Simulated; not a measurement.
# Relaxation around Ta on the Al site in AlAs

Ta on the Al site in AlAs, a crystal with space group F4̄3m: neutral, in a supercell of 54 atoms. The atoms were relaxed with r²SCAN.

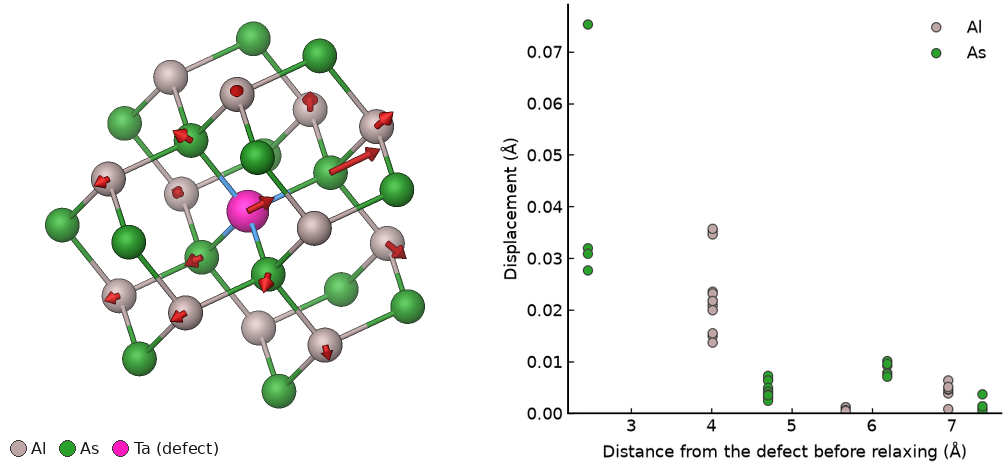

Left: the surroundings of the defect before relaxing, with arrows 20 times as long as the displacements. Right: how far each other atom moves.

The nearest neighbours of the Ta atom are four As. Their distance from it grows from 2.46 to 2.50 Å on average. The largest displacement of another atom is 0.08 Å; beyond 6.0 Å, half the shortest distance between a defect and its periodic image, no atom moves by more than 0.02 Å.

The run (relaxation of atoms, r2SCAN, TaAl26As27, 54 atoms, k-mesh 2×2×2, cutoff 500 eV) took 11 min on 4 threads of Arm Neoverse V2, shared host.
